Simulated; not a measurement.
# P_C (−1) in a 108-atom cell of SiC (P6_3mc), part 2 of 2

How does the lattice of SiC (P6_3mc) respond to P_C at charge −1, and which states lie at the filling edge? The model is a cell of 108 host atoms with 1 C taken out and 1 P put in.

Plane-wave PAW DFT, r2SCAN; relaxation and single points of a defect supercell at fixed charge in a uniform background.

So far: Set-up; Relaxation, r2SCAN.

### Step 3. Levels and charges at this geometry

Level of this step: plane-wave PAW DFT, r2SCAN; single point of a charged defect supercell on the structure relaxed with r2SCAN; PAW set soft_1.

Defect states can disperse in a cell of this size, so the energy is taken again at a 2×2×2 shifted mesh, on the relaxed structure. This run also reports how far each state near the gap is spread, and the spin density at the nuclei.

The sampling is now a 2×2×2 shifted mesh.

qm1_M2.point/input.yaml reads:

```yaml
crystal:
  checkpoint: "../qm1_M2.relax.run"
  host: checkpoint
total_charge: -1
basis:
  ecutwfc: 500
  xc_grid: 2
hamiltonian:
  xc: r2scan
  pseudopotentials: { kind: paw, paw: { folder: soft_1 } }
kpoints:
  mp_grid: { grid: [2, 2, 2], shift: [0.5, 0.5, 0.5] }
magnetization:
  spin_polarized: true
  initial_magnetization: 2
  spin_locking: { lock_magnetization: hard }
scf:
  occupations: { method: fermi_dirac, width: 0.01 }
  max_iter: 100
output:
  forces: true
  eigenvalues: true
  charged_corrections:
    epsilon: [7.09, 7.09, 7.35]
    static_epsilon: [10.43, 10.43, 10.95]
    defect_position: [0.555556, 0.444444, 0.541528]
  eigenstates: { localisation: true }
  populations: true
  efg: {}
checkpoint:
  read: "../qm1_M2.relax.run"
  write: "../qm1_M2.point.run"
  compress: false
  write_wavefunctions: false
  write_every: 100000
```

Started as:

```bash
> dft run input.yaml --threads 4 --pin off --max-ram 15073MiB --backend cpu --events-out ev --progress --plain --runs-dir out
```

Numbers of over 12 decimals in the logs are rounded to 6 here.

Output:

```text
[...]
crystal.checkpoint: the structure is that of <dir>, a `relax` run, at its step 6: its result, under r2scan at a charge of -1 e; 108 atoms read, 0 with a starting moment; crystal.structure_sha256 for this input is
[...]
Crystal: 108 atoms, lattice volume = 1116.095 Å³
Basis set: ecut = 500 eV, 28399 PW (Γ), exchange–correlation on 144×144×240 points (8 copies of the dense FFT grid, shifted against one another)
Bands: 326, of which v1, the nominal top of the filled ones, is band 217 counted from 1 (216 counted from 0)
Symmetry: 1 space group operations
[...]
k-points: 4 of 8 (time reversal used)
[...]
Stability of the state it starts from, as read at its close in the collinear treatment: not read, because the mixer in use, unlike msr1, does not test its closes by its own steps (another_mixer); its run was given moments
Starting moments: Σ|m| = 2 μB on 108 of 108 sites; this step starts from the density that it was given
[...]
SCF iter  11: F=-48623.938799 eV  HF=-48623.938799 eV  |F-HF|=1.30e-9  |Δ(HF+E_count)|=   3.23e-9  Δρ=5.71e-7 (↑5.71e-7 ↓5.41e-7)  dr2=1.10e-8  dr2_τ=5.08e-11  dr2_m=3.38e-10  M=2.000 μB ∫|m|=2.064 μB  ethr=8.04e-12  ⟨swp⟩=3.0  Hψ=5814  notcnv=0
SCF 1 converged in 11 iterations: F = -48623.938799 eV  dr2 = 1.10e-8
[...]
this state was not tested for a lower state beside it, because the mixer in use, unlike msr1, does not test its closes by its own steps (another_mixer; see scf.mixing.algorithm and scf.lower_state_search)
SCF converged after 11 iterations
Magnetization: 2.0000 μB (218.0000 up, 216.0000 down)
Absolute magnetization: 2.0705 μB (∫|ρ↑−ρ↓|, with the PAW one-centre terms)
[...]
Per-site moments (μB) at R_I (Å): [(0.00310746, 0.775596), (0.00353309, 0.771249), (0.00684587, 0.774491), [... 105 left out ...]
Free energy (F): -48623.938799 eV
[...]
Internal energy: -48623.938799 eV  (E = F + TS)
E sigma→0 (E₀):  -48623.938799 eV
Entropy (-TS):   -0.000000 eV (-0.000 meV/atom)
Fermi energy:    12.146091 (↑ 12.356226, ↓ 10.766132) eV
[...]
--- Forces (eV/Å), atoms counted from 1 ---
  atom   1  Si     0.02482233    -0.00861932     0.07224247
  atom   2  Si    -0.07190693     0.03982568     0.02940428
  [... 8 atoms left out ...]
  atom  11  C     -0.08235250     0.06748890    -0.04594087
  [... 35 atoms left out ...]
  atom  47  C     -0.01753490     0.06768153    -0.01836686
  [... 3 atoms left out ...]
  atom  51  Si     0.02307117    -0.00714858    -0.03608546
  [... 1 atom left out ...]
  atom  53  Si     0.10142117    -0.03739246     0.03339942
  [... 5 atoms left out ...]
  atom  59  P      0.01012892     0.01056648     0.00481529
  [... 11 atoms left out ...]
  atom  71  C     -0.05389977     0.04689890    -0.02433518
  [... 17 atoms left out ...]
  atom  89  Si     0.07108355    -0.04830883     0.01653717
  [... 5 atoms left out ...]
  atom  95  C     -0.05485644    -0.00013348    -0.02537418
  [... 5 atoms left out ...]
  atom 101  Si     0.07521125    -0.07251779     0.03627162
  [... 5 atoms left out ...]
  atom 107  C     -0.08451354     0.06515490    -0.04887053
  [... 1 atom left out ...]
  max |Σ_I F_I| component: 4.38e-2 eV/Å
--- PAW observables at the nuclei: V_zz in 10²¹ V/m², potentials from the cell's mean, atoms counted from 1 ---
  [... 20 lines on atoms farther from the defect left out ...]
  atom  11  C  V_zz =    +0.590924   η = 0.8168   by run symmetry: allowed
            electrostatic potential = -418.567427 V   contact ρ = 865.651073 e/Å³   contact ρ_s (e/Å³): all electrons +0.175007, valence +0.162081
  [... 70 lines on atoms farther from the defect left out ...]
  atom  47  C  V_zz =    -0.504045   η = 0.9189   by run symmetry: allowed
[...]
atom  51  Si V_zz =    +2.991379   η = 0.0356   by run symmetry: allowed
[...]
atom  53  Si V_zz =    +2.680537   η = 0.0375   by run symmetry: allowed
[...]
atom  59  P  V_zz =    +0.196630   η = 0.2592   by run symmetry: allowed
[...]
atom  71  C  V_zz =    -0.518369   η = 0.8722   by run symmetry: allowed
[...]
atom  89  Si V_zz =    +2.478341   η = 0.0202   by run symmetry: allowed
[...]
atom  95  C  V_zz =    -0.505150   η = 0.9381   by run symmetry: allowed
[...]
atom 101  Si V_zz =    +2.674615   η = 0.0369   by run symmetry: allowed
[...]
atom 107  C  V_zz =    +0.590433   η = 0.8136   by run symmetry: allowed
[...]
F Makov-Payne    = n/a  (the rows are of the electrons' constant alone; dft place-levels tells what screens the charge)
[...]
--- Band table (eV; the first three rows and the last of 8) ---
[...]
[... further k-points left out ...]
--- Löwdin populations: 108 sites ---
  site symbol       q [e]    m [muB]
     0     Si      2.9428     0.0146
     1     Si      2.9417     0.0150
  [... 8 atoms left out ...]
    10      C      4.9810     0.0080
  [... 35 atoms left out ...]
    46      C      4.9826     0.0117
  [... 3 atoms left out ...]
    50     Si      3.1006     0.0581
  [... 1 atom left out ...]
    52     Si      3.0965     0.0387
  [... 5 atoms left out ...]
    58      P      5.0813     0.0256
  [... 11 atoms left out ...]
    70      C      4.9837     0.0125
  [... 17 atoms left out ...]
    88     Si      3.0995     0.0371
  [... 5 atoms left out ...]
    94      C      4.9827     0.0116
  [... 5 atoms left out ...]
   100     Si      3.0965     0.0387
  [... 5 atoms left out ...]
   106      C      4.9810     0.0080
  [... 1 atom left out ...]
  spilling = 0.010934 (of n_electrons = 434.000000)
```

The job ended after 2.8 min (4 threads of Intel Xeon 6975P-C (Granite Rapids), shared host; peak memory 9.2 GiB; 11 min of CPU time).

Under r2SCAN at a 2×2×2 shifted mesh the largest force component on this structure is 0.15 eV/Å, so it isn't at rest in these settings.

States next to the filling edge at the first k-point, on the run's own zero (eigenstates.tsv). The participation number counts the atoms that a state is spread over, of 108; bands count from 0.

```csv
spin,band,energy (eV),occupation,participation,largest share on,share
down,210,8.752,1.00,71.6,C34,0.03
down,211,8.887,1.00,71.7,P59,0.03
down,212,8.995,1.00,72.5,C79,0.03
down,213,9.016,1.00,71.1,C93,0.03
down,214,9.107,1.00,80.7,P59,0.03
down,215,9.238,1.00,81.3,C57,0.02
down,216,12.217,0.00,77.9,Si51,0.03
down,217,12.318,0.00,99.6,P59,0.02
down,218,12.581,0.00,86.0,Si64,0.02
down,219,12.630,0.00,95.1,Si4,0.02
down,220,12.867,0.00,96.9,P59,0.02
up,212,8.980,1.00,72.6,C79,0.03
up,213,9.000,1.00,71.3,C93,0.03
up,214,9.090,1.00,80.9,P59,0.03
up,215,9.224,1.00,81.2,C57,0.02
up,216,12.069,1.00,69.3,Si51,0.04
up,217,12.219,1.00,97.3,P59,0.02
up,218,12.492,0.00,81.3,Si64,0.02
up,219,12.538,0.00,91.3,Si4,0.02
up,220,12.780,0.00,94.4,P59,0.02
up,221,13.291,0.00,94.8,Si89,0.02
up,222,13.338,0.00,86.0,Si89,0.03
```

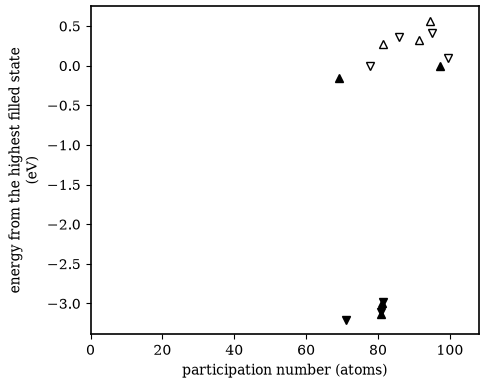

States next to the filling edge at the first k-point: energy against spread. Filled marks are occupied, open marks empty; triangles up and down are the spins.

Under r2SCAN at the first k-point of a 2×2×2 shifted mesh, the highest filled state is spin up, spread over 97 of 108 atoms, and the lowest empty one, 0.00 eV below it, is spin down, spread over 78 of 108 atoms.

Valence electrons by atom (Löwdin), nearest atoms first, with the excess over far atoms of the same element, which can also hold differences between inequivalent host sites (the log counts sites from 0):

```csv
atom,distance from the centre (Å),electrons,excess
P59,0.03,5.081,-
Si89,2.11,3.100,0.147
Si101,2.14,3.096,0.144
Si53,2.14,3.096,0.144
Si51,2.17,3.101,0.148
C95,3.10,4.983,-0.003
C47,3.11,4.983,-0.003
C107,3.11,4.981,-0.005
```

The atoms' spheres hold 0.40 of the 2 μB, none over 0.02 μB.

Isotropic hyperfine couplings from the contact spin densities (Fermi contact term with core polarisation, no dipolar part), the largest:

```csv
atom,isotope,distance from the centre (Å),contact spin density (e/Å³),A (MHz)
P59,31P,0.03,0.719,96.5
C71,13C,3.11,0.237,19.7
C23,13C,3.12,0.237,19.7
C81,13C,4.37,0.219,18.2
C105,13C,4.35,0.215,17.9
C9,13C,4.35,0.214,17.9
C47,13C,3.11,0.212,17.7
C95,13C,3.10,0.211,17.6
Si50,29Si,3.16,0.244,-16.0
C93,13C,3.15,0.187,15.6
```

From the caveats of place-levels on the r2SCAN run of this state at a 2×2×2 shifted mesh, each cut to its opening words:

- charge −1 (2 μB): it parts from the run at its places by a charge that spreads by about 3.6 Å along one vector (1.4 Å or more is wide), by its potential at epsilon [7.09, 7.09, [...]
- charge −1 (2 μB): its alignment with the host at atomic sites is doubtful: the mean over the far sites moves by -0.1423 eV from their farther parts to their nearer, more than [...]
- charge −1 (2 μB): its sublattices stand up to 0.0344 Å off the host's, which by the two runs' forces adds about +0.03 eV to its energy against the host's, and moves the band [...]
- charge −1 (2 μB): its moments are held at its close (magnetization.spin_locking), by a field of 0.075 eV a Bohr magneton, and its energy and levels are of the state that this [...]
- charge −1 (2 μB): flagged: stability check not made

### Step 4. Results

| Quantity | Value |
| --- | --- |
| charge | −1 |
| total moment | 2.00 μB, locked in the input |
| energy over the lowest state of this charge, uncorrected | 0.06 eV |
| energy gained in the first finished relaxation of this state as set up | 8.18 eV, from the randomly displaced start |
| largest displacement from the ideal sites | 0.29 Å |
| neighbours of P59 | Si 2.14, Si 2.14, Si 2.14, Si 2.15, C 3.10, C 3.10, C 3.11, C 3.11, C 3.11, C 3.12, C 3.12, C 3.13, C 3.13, C 3.15 Å |
| move of P59 off its site | 0.03 Å |
| highest filled state at the first k-point | spin up, spread over 97 of 108 atoms |
| lowest empty state at the first k-point | 0.00 eV below it, spin down, spread over 78 of 108 atoms |

**Reading.** At charge −1 the cell relaxes by 8.18 eV from its start (a figure that depends in part on that start) in its first finished relaxation; after the last one (r2SCAN) atoms stand up to 0.29 Å from the ideal sites; at the first k-point the highest filled state is spread over 97 of 108 atoms and the lowest empty one lies 0.00 eV below it. place-levels (r2SCAN) holds charge −1 at 0 μB (lowest) and 2 μB (0.06 eV over the lowest), and puts (0/−1) at 2.43 eV (with band filling) above the valence top, with a gap of 2.37 eV. Another run of this charge, with another spin or start, lies 0.06 eV lower under r2SCAN at a 2×2×2 shifted mesh, a margin that sampling or further relaxation can turn. The energy fell by 8.184 eV from the randomly displaced start; against the sites as typed, Si51 ends farthest off, by 0.29 Å. Under r2SCAN the spin or a carrier reads as spread out; as far as it is, those hyperfine couplings shrink as the cell grows and aren't those of a centre alone. Keep in mind: r2SCAN makes the gap too small and tends to spread out bound carriers; force components of up to 0.15 eV/Å remain in a run at the final settings.

[Logs are printed without paths, hosts, clocks, repeated set-up lines and the standing remarks that a program may print on its own settings, such as how far it seeks lower states.]

[Hosts, paths, dates, database ids (printed as entryN), source tags and the programs' standing remarks are cut or masked in the printed files.]

[A defect's name tells the site on which it was built; relaxed atoms can leave that site.]

[For some hosts the program warned that the k-mesh of the response run may be too coarse for force constants and the static dielectric constant; such warnings are not shown here.]
